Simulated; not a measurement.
# MgO: thermal expansion from first principles

Periclase (MgO) in the cubic space group Fm3̄m, a = 4.214 Å. Computed with PBEsol phonons from the program in the quasi-harmonic approximation.

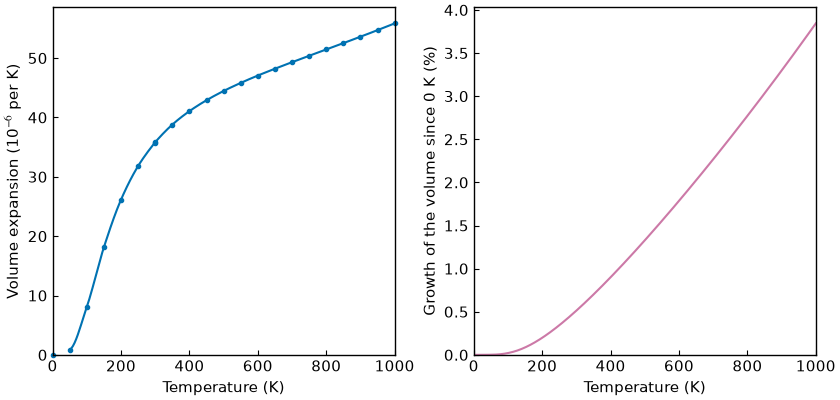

At 300 K the volume grows by 35.8 × 10⁻⁶ per kelvin, which is 11.9 × 10⁻⁶ for a length. From 0 to 1000 K the volume grows by 3.84 % in all. These are quasi-harmonic values: phonons at several volumes, no other anharmonic effects.

The run (DFPT phonons and thermal expansion, PBEsol, MgO, 2 atoms, k-mesh 12×12×12, cutoff 487.2 eV, q-mesh 4×4×4) took 11 min on 4 threads of Arm Neoverse V1, shared host.
